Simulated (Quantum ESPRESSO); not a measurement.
## CrPdO2: parallel and opposed starts

Does CrPdO2 prefer parallel or opposed moments, or none?

Calculated with Quantum ESPRESSO 7.5; PBEsol; plane waves with GBRV 1.5 PBEsol potentials, no spin-orbit coupling.

**What experiment says.**

“Magnetic structure of the conductive triangular-lattice antiferromagnet PdCrO2” (2014, arxiv:1403.2804) reports for PdCrO2, delafossite, by single-crystal neutron diffraction, magnetic refinement (NaCl-flux-grown single crystal, zero field, 2 K): moment (ordered moment per Cr, 120-degree structure models (3) and (4)) 2.2 μB [model-dependent refined moment; no uncertainty given; coplanar and non-coplanar models …].

**1. Starting point**

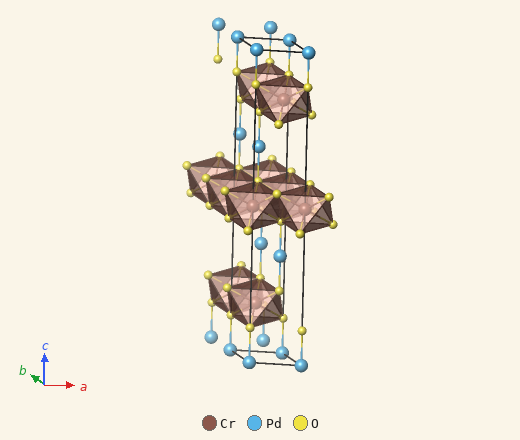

Start, viewed slightly off an axis; chromium brown, palladium blue, oxygen yellow. 1×2×1 cells are drawn. This picture shows the conventional cell, with its axes. Some periodic images of atoms are drawn too.

The cell comes from Materials Project 2023-11-01, a database of computed structures, and need not be the stable phase.

**2. Start 1: ferro +**

The signs are those of the starting moments on the seeded atoms, the atoms that are given a moment.

pw.in

```
&CONTROL
  calculation = 'scf'
  prefix = 'pwscf'
  outdir = './tmp'
  pseudo_dir = './pseudo'
  disk_io = 'nowf'
/
&SYSTEM
  ibrav = 0
  nat = 4
  ntyp = 3
  ecutwfc = 40
  ecutrho = 280
  nbnd = 31
  occupations = 'smearing'
  smearing = 'fd'
  degauss = 0.00367493
  nspin = 2
  starting_magnetization(1) = 0.2143
  starting_magnetization(2) = 0
  starting_magnetization(3) = 0
/
&ELECTRONS
  conv_thr = 8d-09
  electron_maxstep = 150
  mixing_beta = 0.3
/
ATOMIC_SPECIES
Cr     51.9961 cr_pbesol_v1.5.uspp.F.UPF
Pd    106.4200 pd_pbesol_v1.4.uspp.F.UPF
O      15.9990 o_pbesol_v1.2.uspp.F.UPF
CELL_PARAMETERS angstrom
   1.4720562901    0.8498920953    6.0193976397
  -1.4720562901    0.8498920953    6.0193976397
   0.0000000000   -1.6997841907    6.0193976397
ATOMIC_POSITIONS crystal
Cr      0.5000000000    0.5000000000    0.5000000000
Pd      0.0000000000    0.0000000000    0.0000000000
O       0.8886740900    0.8886740900    0.8886740900
O       0.1113259100    0.1113259100    0.1113259100
K_POINTS automatic
8 8 8 0 0 0
```

On the command line:

```
$ OMP_NUM_THREADS=1 mpirun -n 4 pw.x -nk 4 -in pw.in > pw.out
```

What it wrote:

```text
Program PWSCF v.7.5 starts

     Message from routine setup:
     using ibrav=0 with symmetry is DISCOURAGED, use correct ibrav instead

     K-points division:     npool     =       4
     Subspace diagonalization in iterative solution of the eigenvalue problem:

     G-vector sticks info
     --------------------
     sticks:   dense  smooth     PW     G-vecs:    dense   smooth      PW
     Sum        1415     817    281                24079    10449    2169

     Using Slab Decomposition

     bravais-lattice index     =            0
     lattice parameter (alat)  =      11.8198  a.u.
     unit-cell volume          =     304.9222 (a.u.)^3
     number of atoms/cell      =            4
     number of atomic types    =            3
     number of electrons       =        42.00
     number of Kohn-Sham states=           31
     kinetic-energy cutoff     =      40.0000  Ry
     charge density cutoff     =     280.0000  Ry
     scf convergence threshold =      8.0E-09
     mixing beta               =       0.3000
     number of iterations used =            8  plain     mixing
     Exchange-correlation= SLA  PW   PSX  PSC
                           (   1   4  10   8   0   0   0)

     celldm(1)=  11.819843  celldm(2)=   0.000000  celldm(3)=   0.000000
     celldm(4)=   0.000000  celldm(5)=   0.000000  celldm(6)=   0.000000

     crystal axes: (cart. coord. in units of alat)
               a(1) = (   0.235349   0.135879   0.962366 )
               a(2) = (  -0.235349   0.135879   0.962366 )
               a(3) = (   0.000000  -0.271757   0.962366 )

     reciprocal axes: (cart. coord. in units 2 pi/alat)
               b(1) = (  2.124508  1.226585  0.346369 )
               b(2) = ( -2.124508  1.226585  0.346369 )
               b(3) = (  0.000000 -2.453171  0.346369 )

     PseudoPot. # 1 for Cr read from file:
     cr_pbesol_v1.5.uspp.F.UPF
     Pseudo is Ultrasoft + core correction, Zval = 14.0
     Generated by new atomic code, or converted to UPF format
     Using radial grid of  857 points,  6 beta functions with:
                l(1) =   0
                l(2) =   0
                l(3) =   1
                l(4) =   1
                l(5) =   2
                l(6) =   2
     Q(r) pseudized with  8 coefficients,  rinner =    0.950   0.950   0.950
                                                       0.950   0.950

     PseudoPot. # 2 for Pd read from file:
     pd_pbesol_v1.4.uspp.F.UPF
     Pseudo is Ultrasoft + core correction, Zval = 16.0
     Generated by new atomic code, or converted to UPF format
     Using radial grid of  887 points,  6 beta functions with:
                l(1) =   0
                l(2) =   0
                l(3) =   1
                l(4) =   1
                l(5) =   2
                l(6) =   2
     Q(r) pseudized with  8 coefficients,  rinner =    1.130   1.130   1.130
                                                       1.130   1.130

     PseudoPot. # 3 for O  read from file:
     o_pbesol_v1.2.uspp.F.UPF
     Pseudo is Ultrasoft + core correction, Zval =  6.0
     Generated by new atomic code, or converted to UPF format
     Using radial grid of  737 points,  5 beta functions with:
                l(1) =   0
                l(2) =   0
                l(3) =   1
                l(4) =   1
                l(5) =   2
     Q(r) pseudized with  8 coefficients,  rinner =    0.900   0.900   0.900
                                                       0.900   0.900

     atomic species   valence    mass     pseudopotential
     Cr               14.00    51.99610     Cr( 1.00)
     Pd               16.00   106.42000     Pd( 1.00)
     O                 6.00    15.99900     O ( 1.00)

     Starting magnetic structure
     atomic species   magnetization
     Cr              0.214
     Pd              0.000
     O               0.000

     12 Sym. Ops., with inversion, found

   Cartesian axes

     site n.     atom                  positions (alat units)
         1        Cr     tau(   1) = (   0.0000000  -0.0000000   1.4435488  )
         2        Pd     tau(   2) = (   0.0000000   0.0000000   0.0000000  )
         3        O      tau(   3) = (  -0.0000000  -0.0000000   2.5656888  )
         4        O      tau(   4) = (   0.0000000  -0.0000000   0.3214088  )

     number of k points=    65  Fermi-Dirac smearing, width (Ry)=  0.0037
                       cart. coord. in units 2pi/alat
        k(    1) = (   0.0000000   0.0000000   0.0000000), wk =   0.0019531
        k(    2) = (   0.0000000  -0.3066463   0.0432961), wk =   0.0117188
        k(    3) = (   0.0000000  -0.6132927   0.0865922), wk =   0.0117188
        k(    4) = (   0.0000000  -0.9199390   0.1298882), wk =   0.0117188
        k(    5) = (   0.0000000   1.2265854  -0.1731843), wk =   0.0058594
        [... 60 further k-points ...]

     Dense  grid:    24079 G-vectors     FFT dimensions: (  64,  64,  64)

     Smooth grid:    10449 G-vectors     FFT dimensions: (  48,  48,  48)

     Check: negative core charge=   -0.000005
     Generating pointlists ...
     new r_m :   0.1300 (alat units)  1.5370 (a.u.) for type    1
     new r_m :   0.1326 (alat units)  1.5671 (a.u.) for type    2
     new r_m :   0.1300 (alat units)  1.5370 (a.u.) for type    3

     Initial potential from superposition of free atoms

     starting charge      40.5000, renormalised to      42.0000

     negative rho (up, down):  3.949E-02 3.924E-02
     Starting wfcs are   30 randomized atomic wfcs +    1 random wfcs

     Self-consistent Calculation

     iteration #  1     ecut=    40.00 Ry     beta= 0.30
     Davidson diagonalization with overlap
     ethr =  1.00E-02,  avg # of iterations =  5.9

     negative rho (up, down):  3.737E-02 3.745E-02

     total energy              =    -421.36569837 Ry
     estimated scf accuracy    <      39.38790209 Ry

     total magnetization       =     1.54 Bohr mag/cell
     absolute magnetization    =     1.77 Bohr mag/cell

     iteration #  2     ecut=    40.00 Ry     beta= 0.30
     Davidson diagonalization with overlap
     ethr =  1.00E-02,  avg # of iterations =  4.2

     negative rho (up, down):  3.884E-02 3.917E-02

     total energy              =    -435.74385504 Ry
     estimated scf accuracy    <      82.05510957 Ry

     total magnetization       =     0.30 Bohr mag/cell
     absolute magnetization    =     0.34 Bohr mag/cell

     iteration #  3     ecut=    40.00 Ry     beta= 0.30
     Davidson diagonalization with overlap
     ethr =  1.00E-02,  avg # of iterations =  5.2

     negative rho (up, down):  3.898E-02 3.943E-02

     total energy              =    -439.84366625 Ry
     estimated scf accuracy    <      16.62795257 Ry

     total magnetization       =     0.00 Bohr mag/cell
     absolute magnetization    =     0.15 Bohr mag/cell

     [... further iterations left out ...]

     iteration # 25     ecut=    40.00 Ry     beta= 0.30
     Davidson diagonalization with overlap
     ethr =  1.00E-08,  avg # of iterations =  1.4

     negative rho (up, down):  3.895E-02 4.247E-02

     total energy              =    -438.59183634 Ry
     estimated scf accuracy    <       0.00000387 Ry

     total magnetization       =     2.85 Bohr mag/cell
     absolute magnetization    =     2.95 Bohr mag/cell

     iteration # 26     ecut=    40.00 Ry     beta= 0.30
     Davidson diagonalization with overlap
     ethr =  9.20E-09,  avg # of iterations =  1.0

     negative rho (up, down):  3.895E-02 4.247E-02

     total energy              =    -438.59183673 Ry
     estimated scf accuracy    <       0.00000016 Ry

     total magnetization       =     2.85 Bohr mag/cell
     absolute magnetization    =     2.95 Bohr mag/cell

     iteration # 27     ecut=    40.00 Ry     beta= 0.30
     Davidson diagonalization with overlap
     ethr =  3.87E-10,  avg # of iterations =  1.6

     negative rho (up, down):  3.895E-02 4.247E-02

     total energy              =    -438.59183676 Ry
     estimated scf accuracy    <       0.00000004 Ry

     total magnetization       =     2.85 Bohr mag/cell
     absolute magnetization    =     2.95 Bohr mag/cell

     iteration # 28     ecut=    40.00 Ry     beta= 0.30
     Davidson diagonalization with overlap
     ethr =  9.41E-11,  avg # of iterations =  1.4

     negative rho (up, down):  3.895E-02 4.247E-02

     Magnetic moment per site  (integrated on atomic sphere of radius R)
     atom   1 (R=0.130)  charge= 10.8949  magn=  2.2997
     atom   2 (R=0.133)  charge= 11.9878  magn=  0.0251
     atom   3 (R=0.130)  charge=  5.4535  magn= -0.0032
     atom   4 (R=0.130)  charge=  5.4535  magn= -0.0032

     End of self-consistent calculation

     Number of k-points >= 100: set verbosity='high' to print the bands.

     the Fermi energy is    13.1707 ev

!    total energy              =    -438.59183677 Ry
     estimated scf accuracy    <          5.7E-09 Ry
     smearing contrib. (-TS)   =      -0.00108353 Ry
     internal energy E=F+TS    =    -438.59075324 Ry

     The total energy is F=E-TS. E is the sum of the following terms:
     one-electron contribution =    -159.59393797 Ry
     hartree contribution      =     105.63381299 Ry
     xc contribution           =     -67.81875166 Ry
     ewald contribution        =    -316.81187661 Ry

     total magnetization       =     2.85 Bohr mag/cell
     absolute magnetization    =     2.95 Bohr mag/cell

     convergence has been achieved in  28 iterations

=------------------------------------------------------------------------------=
   JOB DONE.
=------------------------------------------------------------------------------=
```

It took 2.5 min on 4 MPI ranks of Arm Neoverse V2, shared host; peak memory 0.59 GiB.

Spin moment in the atom's sphere by atom:

| atom | spin moment in the atom's sphere (μB) |
| --- | --- |
| Cr1 | 2.30 |
| Pd2 | 0.03 |
| O3 | 0.00 |
| O4 | 0.00 |

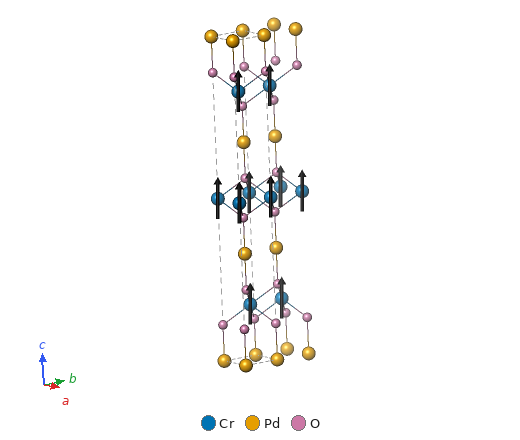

Spin moment in the atom's sphere as arrows, the longest 2.30 μB. Up and down stand for the sign. Arrows give size and sign along the axis of quantisation, drawn up and down the page. 1×2×1 conventional cells are drawn. Some periodic images of atoms are drawn too.

Read from the output:

| Property | Result |
| --- | --- |
| smearing term TS | 0.01474 eV |
| magnetization | 2.848 μB |
| absolute magnetization | 2.951 μB |
| final state | ferromagnetic |

**3. Run 2, typed as antiferro q=(0,1/2,1/2) +−**

The cell is doubled to 8 atoms to hold this order. The wavevector q is in fractions of the reciprocal vectors of the crystal's primitive cell, as the cells of these inputs are built from it; moments change sign between cells as cos(2π q·R).

pw.in

```
&CONTROL
  calculation = 'scf'
  prefix = 'pwscf'
  outdir = './tmp'
  pseudo_dir = './pseudo'
  disk_io = 'nowf'
/
&SYSTEM
  ibrav = 0
  nat = 8
  ntyp = 4
  ecutwfc = 40
  ecutrho = 280
  nbnd = 55
  occupations = 'smearing'
  smearing = 'fd'
  degauss = 0.00367493
  nspin = 2
  starting_magnetization(1) = 0.2143
  starting_magnetization(2) = -0.2143
  starting_magnetization(3) = 0
  starting_magnetization(4) = 0
/
&ELECTRONS
  conv_thr = 1.6d-08
  electron_maxstep = 150
  mixing_beta = 0.3
/
ATOMIC_SPECIES
Cr1    51.9961 cr_pbesol_v1.5.uspp.F.UPF
Cr2    51.9961 cr_pbesol_v1.5.uspp.F.UPF
Pd    106.4200 pd_pbesol_v1.4.uspp.F.UPF
O      15.9990 o_pbesol_v1.2.uspp.F.UPF
CELL_PARAMETERS angstrom
   1.4720562901    0.8498920953    6.0193976397
  -2.9441125802    1.6997841906   12.0387952794
  -1.4720562901   -0.8498920954   12.0387952794
ATOMIC_POSITIONS crystal
Cr1     0.5000000000    0.0000000000    0.5000000000
Cr2     0.5000000000    0.5000000000    0.5000000000
Pd      0.0000000000    0.0000000000    0.0000000000
Pd      0.0000000000    0.5000000000    0.0000000000
O       0.8886740900    0.0000000000    0.8886740900
O       0.8886740900    0.5000000000    0.8886740900
O       0.1113259100    0.0000000000    0.1113259100
O       0.1113259100    0.5000000000    0.1113259100
K_POINTS automatic
8 4 8 0 0 0
```

What it wrote:

```text
     [... lines left out ...]
Program PWSCF v.7.5 starts
     [... lines left out ...]
     number of atoms/cell      =            8
     [... lines left out ...]
     number of electrons       =        84.00
     number of Kohn-Sham states=           55
     kinetic-energy cutoff     =      40.0000  Ry
     charge density cutoff     =     280.0000  Ry
     scf convergence threshold =      1.6E-08
     [... lines left out ...]
      4 Sym. Ops., with inversion, found
     [... lines left out ...]
     number of k points=    86  Fermi-Dirac smearing, width (Ry)=  0.0037
     [... lines left out ...]
     iteration # 21     ecut=    40.00 Ry     beta= 0.30
     [... lines left out ...]
[key lines of the parts left out:]
total energy              =    -877.18943411 Ry
total magnetization       =    -0.00 Bohr mag/cell
```

Elapsed: 19 min, on 4 MPI ranks; peak memory 1.9 GiB.

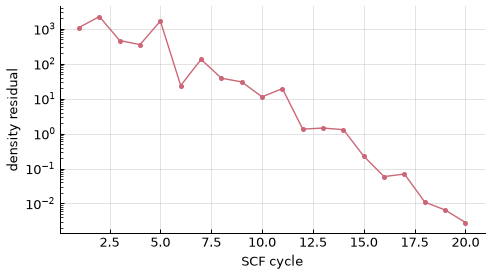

Residual by cycle in this run.

The run was cut off at its time limit.

After 20 cycles the residual stands at 0.0028.

[end of part 1 of 2]

[Logs and program files are shortened in this print: banners, set-up blocks, solver, clock and traceback lines can be left out without a mark of their own.]

[Logs are printed without paths, hosts, clocks, repeated set-up lines and the standing remarks that a program may print on its own settings, such as how far it seeks lower states.]

[Hosts, paths, dates, database ids (printed as entryN), source tags and the programs' standing remarks are cut or masked in the printed files.]

[Where a cell is said to come from a database of computed structures, the database is the Materials Project.]
